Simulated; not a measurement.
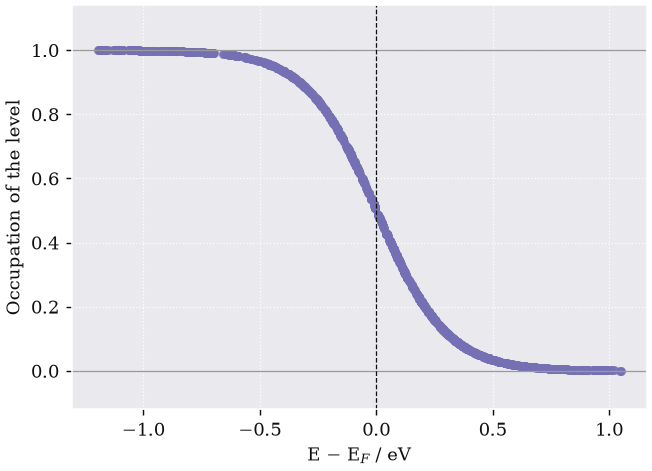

Occupations of the one-electron levels of the k mesh against their energy, from a run on CrTe2, space group P-3m1, 6 atoms in the cell, with the program.

> Name the smearing function and its width.

Fermi-Dirac smearing with a width of 0.15 eV. The occupations stay between 0 and 1 and have long exponential tails; the slope at the Fermi level is 1/(4 × width).

A run of the calculation behind this (6 atoms in its input) took 92 s of wall time on one thread of Arm Neoverse V1. The host was shared with other jobs. The program was a development build.
